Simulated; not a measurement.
# Sr$_{6}$S$_{5}$: single-point calculation

The run: single-point calculation of Sr$_{6}$S$_{5}$. Method and program: RKS PBE-D4/def2-TZVP.

The geometry comes from this level: r2SCAN-D4/def2-SVP.

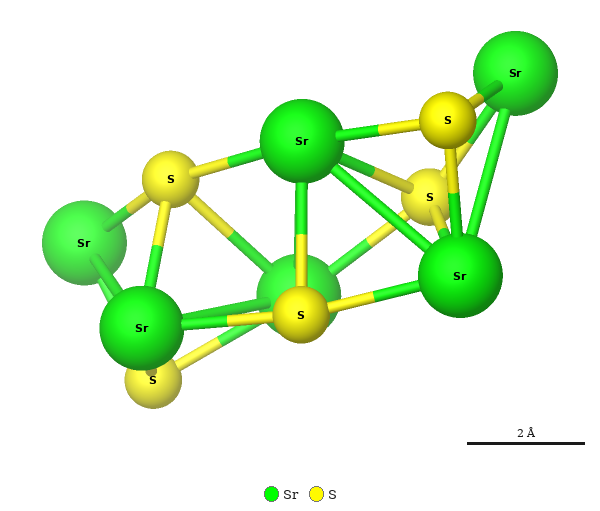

Fig. 1: The structure as given in the input (ball-and-stick view, seen at a tilt). Sticks mark near contacts. Bond lengths as drawn: Sr–Sr 3.59 to 3.88 Å and S–Sr 2.75 to 3.12 Å.

**The input**
```yaml
crystal:
  periodic: [false, false, false]
  atoms:
    - {symbol: Sr, position_ang: [-0.252208, -0.297931, -0.163441]}
    - {symbol: Sr, position_ang: [1.209517, -3.468340, 0.691398]}
    - {symbol: Sr, position_ang: [3.133516, -1.332477, -1.911130]}
    - {symbol: Sr, position_ang: [-2.185486, -3.057228, -1.798208]}
    - {symbol: Sr, position_ang: [-4.093372, -1.693260, 0.924298]}
    - {symbol: Sr, position_ang: [-5.242665, -0.702690, -2.649013]}
    - {symbol: S, position_ang: [2.430919, -0.937864, 0.716793]}
    - {symbol: S, position_ang: [-1.477905, -2.722458, 1.079153]}
    - {symbol: S, position_ang: [0.651796, -2.609995, -2.049843]}
    - {symbol: S, position_ang: [-5.041972, -3.097711, -1.317209]}
    - {symbol: S, position_ang: [-2.925540, -0.078646, -1.217799]}
basis:
  gaussian: {orbitals: def2-TZVP, initial_orbitals: start.molden}
hamiltonian: {xc: pbe, dispersion: d4}
scf: {omitted_lower_state_checks: [starts]}
output: {orbitals: {seedname: orbitals}}
```

Run on 4 threads of Intel Xeon @ 2.50GHz, 180 GiB of memory available, shared host.

Run as:
```bash
dft run in.yaml --threads 4 --pin off --events-out ev --progress --plain --max-ram 6963MiB
```

**Log**
```
Functional definition: PBE
  name "PBE"
  cite "Perdew, Burke & Ernzerhof, Phys. Rev. Lett. 77, 3865 (1996) doi:10.1103/PhysRevLett.77.3865"
  parent pbe
  parameter kappa = 0.804
  parameter beta = 0.06672455060314922
  exchange = pbe_x(kappa = kappa, mu = beta*pi^2/3)
  correlation = pbe_c(beta = beta)
these checks for a lower state are left out or cut short: starts
3183 factors; their error is unknown
mean field evaluation 1: about -59187.9059 eV, gradient 1.7e1 eV
mean field evaluation 2: about -59188.1613 eV, gradient 4.1e-1 eV
mean field evaluation 4: about -59188.1468 eV, gradient 5.0e-2 eV
mean field -59188.14677146 eV, -2175.1242746843 hartree, gradient 2.4e-5 eV, S^2 0.000000; 0 other end points of the search recorded, 0 dependent functions left out
reference -59188.14682556 eV, -2175.1242766724 hartree; 70, 70 occupied and 313, 313 virtual orbitals, 3183 factors
Total energy: -59188.98699241 eV, -2175.1551522347 hartree
Checks for a lower state left out: starts
```

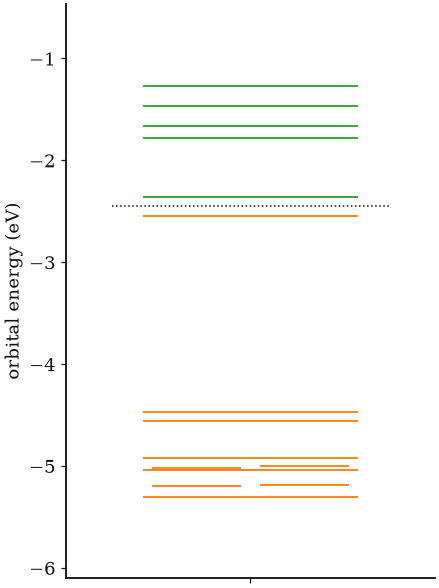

Fig. 2: Orbital energies near the frontier; the dotted line parts filled from empty levels, and levels within 0.02 eV of each other stand side by side. Highest filled −2.54 eV, lowest empty −2.36 eV, 0.18 eV apart.

**Results in brief**

- outcome: converged
- total energy: −59188.9870 eV
- mean-field energy: −59188.1468 eV
- dispersion energy: −0.8402 eV
- SCF solution under orbital rotations: stable
- HOMO: −2.54 eV
- LUMO: −2.36 eV
- wall time: 27 s (CPU time 92 s)
- peak memory: 1.4 GiB
